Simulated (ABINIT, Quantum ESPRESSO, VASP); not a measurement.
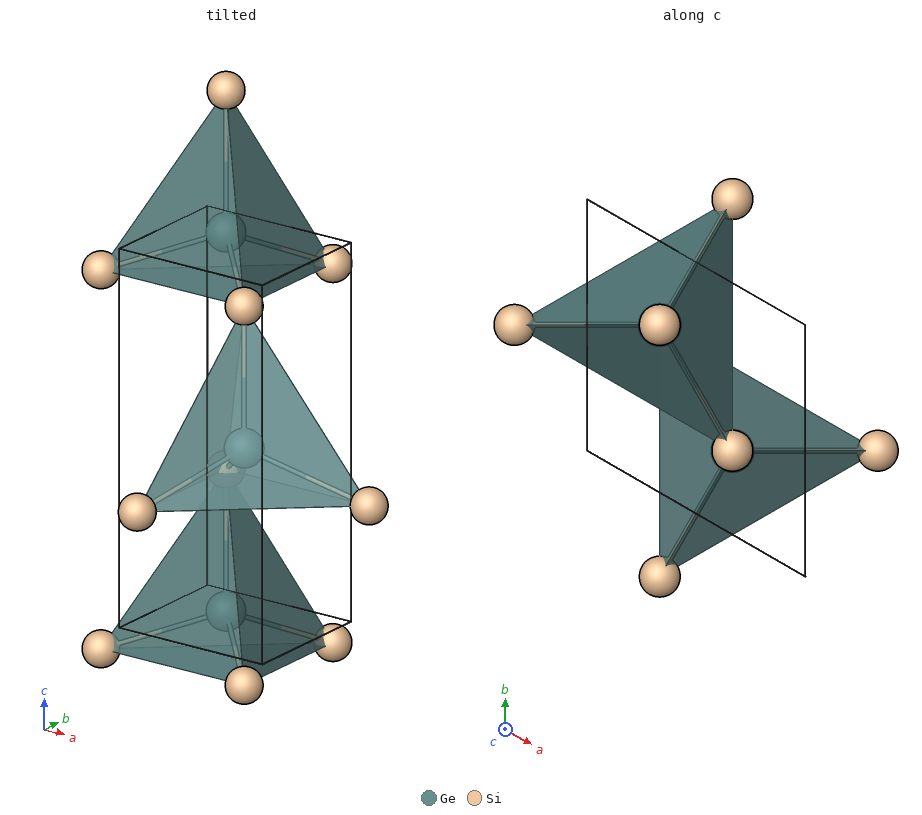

SiGe, wurtzite, space group P6₃mc (No. 186), a = 3.904 Å, b = 3.904 Å, c = 6.451 Å, α = 90.00°, β = 90.00°, γ = 120.00° (21.29 Å³/atom). Shown here is a polyhedral view of the crystal, taken slightly off an axis and along the c axis. The lines enclose the conventional unit cell; boundary atoms appear with their images. A few atoms beyond the faces are included. The cell is a structure listed in the Materials Project. It needn't be the stable form of this composition.

The cell was scaled uniformly, at fixed shape and fractional positions, in three programs or potential sets. Alike in all runs: functional PBE; k mesh 8 × 8 × 4 on the run's cell of 4 atoms; occupations fermi-dirac, width 0.05 eV; no spin polarisation; no spin-orbit coupling.

Energies from ABINIT (JTH PAW PBE v2.0):

| volume (Å³/atom) | E − E(lowest point) (meV/atom) |
| --- | --- |
| 20.014 | 44.91 |
| 20.440 | 25.87 |
| 20.866 | 12.43 |
| 21.291 | 3.95 |
| 21.717 | 0.00 |
| 22.143 | 0.08 |
| 22.569 | 3.75 |

What equilibrium volume and bulk modulus do these points give?

Answer. V0 = 21.92 Å³/atom, B0 = 74.0 GPa and B0′ = 4.6. V0 lies 3.0 % above the volume of the cell as given.

The same fit in all programs:

```tsv
program	V0 (Å³/atom)	B0 (GPa)	B0′
ABINIT (JTH PAW PBE v2.0)	21.92	74.0	4.6
VASP (PBE potentials, release 64 Ge_d, Si)	21.90	74.1	4.5
Quantum ESPRESSO (SSSP 1.3 efficiency)	?	?	?
```

What does Quantum ESPRESSO (SSSP 1.3 efficiency) give?

Answer. V0 = 21.90 Å³/atom, B0 = 74.2 GPa and B0′ = 4.5. The other rows span 21.90 to 21.92 Å³/atom and 74.0 to 74.1 GPa.

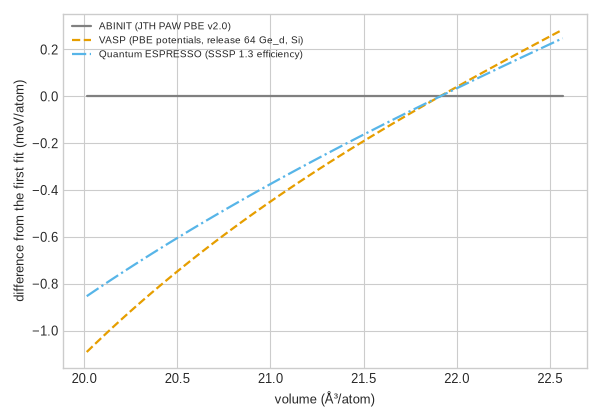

Each fitted curve, counted from its own minimum, less that of ABINIT (JTH PAW PBE v2.0). With one functional throughout, the spread comes from potentials, basis sets and numerical settings; B0′ is uncertain by a few tenths over so narrow a range.

Caveat: the cell was scaled at fixed shape and fractional positions, which overstates the stiffness of a crystal with free parameters, most of all of layers and chains.

Wall-clock times with 4 atoms in the input: PBE equation of state in Quantum ESPRESSO, 8.4 min on one thread of Arm Neoverse V1. Time covers all that its run computed. The hosts were shared with other jobs. The version of Quantum ESPRESSO was 7.5.
